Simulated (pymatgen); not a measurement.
# CaRh₂P₂: X-ray and neutron lines compared

CaRh₂P₂ in the tetragonal space group I4/mmm, with a = 4.016 Å and c = 9.667 Å (computed by DFT). Both patterns were computed from this one structure by kinematic theory, for Cu Kα₁ radiation (1.5406 Å) and neutrons of 1.594 Å (nuclear scattering alone). The axis d doesn’t depend on the wavelength, so lines of the same planes stand at the same place.

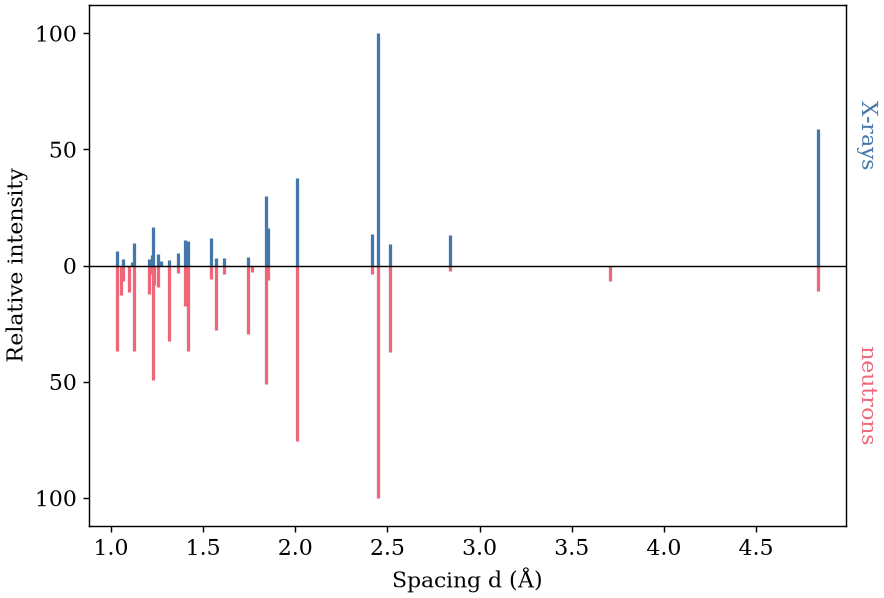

(112), at d = 2.448 Å, is the strongest line with both in the range shown. (200) goes from 38 % with X-rays to 75 % with neutrons. (002) goes from 59 % with X-rays to 11 % with neutrons. X-rays scatter from electrons, so Rh with 45 of them outweighs P with 15, and the atoms' scattering falls off towards small d. Neutrons scatter from nuclei, without such a fall-off, and with scattering lengths that have nothing to do with the number of electrons: 5.9 fm for Rh, 4.7 fm for Ca and 5.1 fm for P. The X-ray pattern was computed with B factors of 0.9 to 1.2 Å², the neutron pattern with B factors of 0.9 to 1.2 Å². Both patterns are scaled to their strongest line in the range shown; lines under about 2 % are missing.

What the underlying runs cost (pymatgen, CaP2Rh2), all on 1 thread of Arm Neoverse V2, shared host:

| run | wall time |
| --- | --- |
| X-ray powder pattern | 1.2 s |
| neutron powder pattern | 1.4 s |
